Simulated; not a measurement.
System: Ir3C (slab).

```yaml
crystal:
  lattice:
    - [2.69465, 0.00000, 0.00000]
    - [-1.34733, 2.33364, 0.00000]
    - [0.00000, 0.00000, 21.27695]
  atoms:
    - { symbol: Ir, position: [0.66667, 0.33333, 0.18800] }
    - { symbol: Ir, position: [0.33333, 0.66667, 0.28850] }
    - { symbol: Ir, position: [0.00000, 0.00000, 0.38901] }
    - { symbol: C, position: [0.22222, 0.77778, 0.57372] }
```

A point of a scan over the structure, not its minimum; PAW files of the earlier set (soft_1); the program warned that a starting moment wasn't kept; spin-polarised.

All numbers below come from DFT LDA, scalar-relativistic, plane waves, PAW.

Predict the valence pseudo-density and electron localisation function between the atoms.

Answer. Ir–Ir (2.64 Å): the density is about 0.51 e/Å³ at the midpoint; the ELF is about 0.40 at the midpoint.

Does the calculation give a band gap?

Answer. It is metallic or semimetallic at this level of theory: no gap opens.

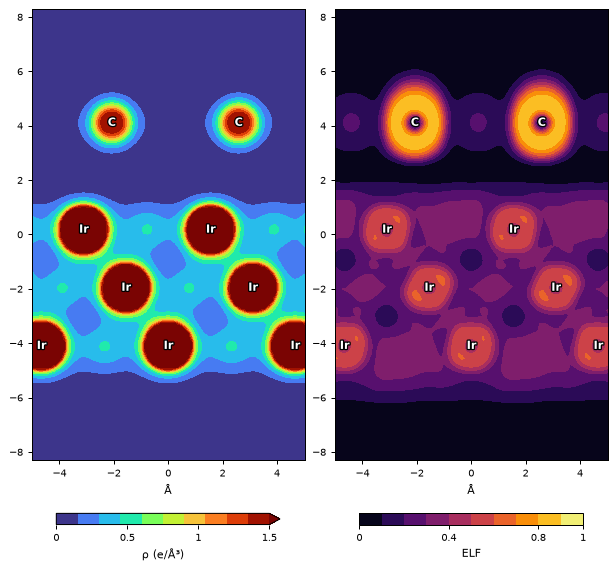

Computed valence pseudo-density and electron localisation function on the (110) plane of the calculation cell, a cut from vacuum to vacuum, in this order. 

The density is the valence pseudo-density of a PAW calculation; it isn't the true density close to the nuclei.

Run time: the LDA single point behind this (4 atoms in its input) needed 1.9 min of wall time on one thread of Arm Neoverse V1, with a peak memory of 0.51 GiB. Command: `dft run input.yaml --threads 1 --pin off --max-ram 3072MiB --backend cpu --events-out ev --progress --plain --runs-dir out`. The host was shared with other jobs. The program was a development build.
